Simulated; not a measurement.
# Infrared and Raman spectrum of CdSe from first principles

Cadmoselite (CdSe) in the hexagonal space group P6₃mc; a = 4.247 Å and c = 6.943 Å. Zone-centre modes computed with LDA by linear response. Each line is drawn with a width of 6 cm⁻¹, chosen for the plot; the lines are those of transverse modes, and the longitudinal ones of polar modes lie higher.

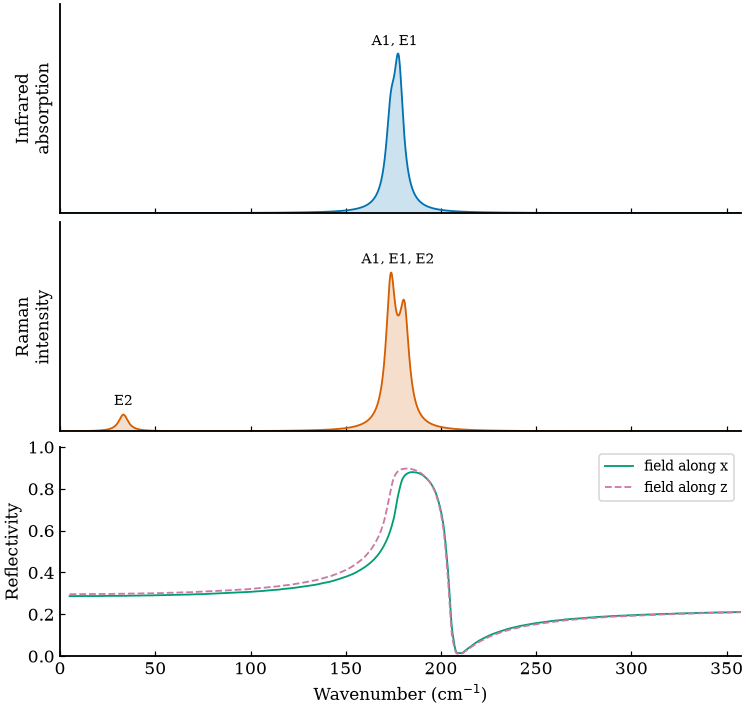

Of the 12 modes at the zone centre three are acoustic. The other 9 lie at six frequencies. In the infrared spectrum the E1 mode at 177.8 cm⁻¹ is the strongest. In the Raman spectrum the A1 mode at 173.6 cm⁻¹ is the strongest. The crystal lacks a centre of inversion, which lets modes appear in both spectra: 174 and 178 cm⁻¹. The modes at 125 and 192 cm⁻¹ have next to no strength in either spectrum. With the field along x more than 80 % of the light is reflected from about 180 to 195 cm⁻¹: the reststrahlen band. The reflectivity treats each mode as an oscillator whose damping is assumed to be 2 % of its frequency.

```
frequency (cm⁻¹)  modes  infrared (strongest = 100)  Raman (strongest = 100)
            33.2      2                           0                       12
           125.1      1                           0                        0
           173.6      1                          56                      100
           177.8      2                         100                       15
           180.8      2                           0                       73
           192.1      1                           0                        0
```

Run time: 35 min on 8 threads of Arm Neoverse V2, shared host (DFPT phonons and Raman tensors, LDA, CdSe, 4 atoms, k-mesh 10×10×4, cutoff 1387.8 eV).
